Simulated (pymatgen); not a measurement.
# MnCl₂: X-ray and neutron lines compared

MnCl₂, trigonal, space group R3̄m (No. 166), with a = 3.686 Å and c = 17.470 Å. Both patterns were computed from this one structure by kinematic theory, for Cu Kα radiation (1.5418 Å) and neutrons of 1 Å (nuclear scattering alone). The axis Q = 4π sin θ/λ doesn’t depend on the wavelength, so lines of the same planes stand at the same place.

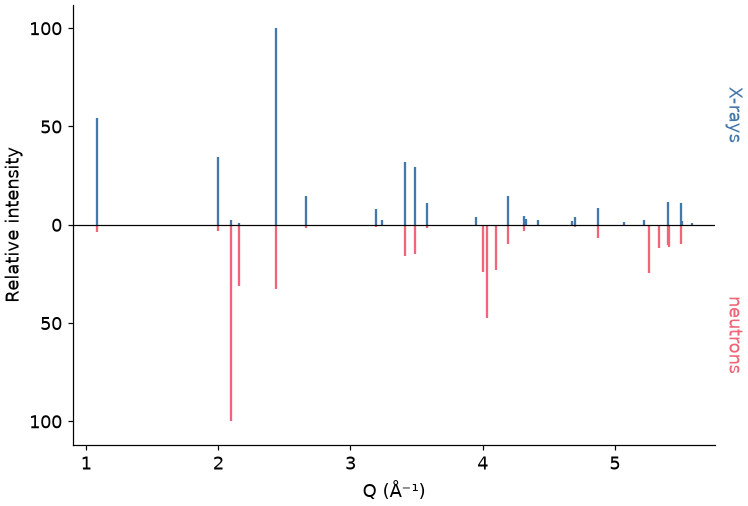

In the range that both cover, (104) (d = 2.577 Å) is the strongest line with X-rays and (012) (d = 2.998 Å) with neutrons. (012) goes from 3 % with X-rays to 100 % with neutrons. (104) goes from 100 % with X-rays to 33 % with neutrons. X-rays scatter from electrons, so Mn with 25 of them outweighs Cl with 17, and the atoms' scattering falls off towards high Q. Neutrons scatter from nuclei, without such a fall-off, and with scattering lengths that have nothing to do with the number of electrons: −3.7 fm for Mn and 9.6 fm for Cl. The negative sign of Mn means a phase opposite to that of the other nuclei. The X-ray pattern was computed with a B factor of 0.4 Å², the neutron pattern with B factors of 1.0 to 1.2 Å². Both patterns are scaled to their strongest line in the range shown; lines under about 0.5 % are missing.

Wall times of the underlying runs (pymatgen, MnCl2), all on 1 thread of Arm Neoverse V1, shared host:

| run | wall time |
| --- | --- |
| X-ray powder pattern | 1.5 s |
| neutron powder pattern | 1.5 s |
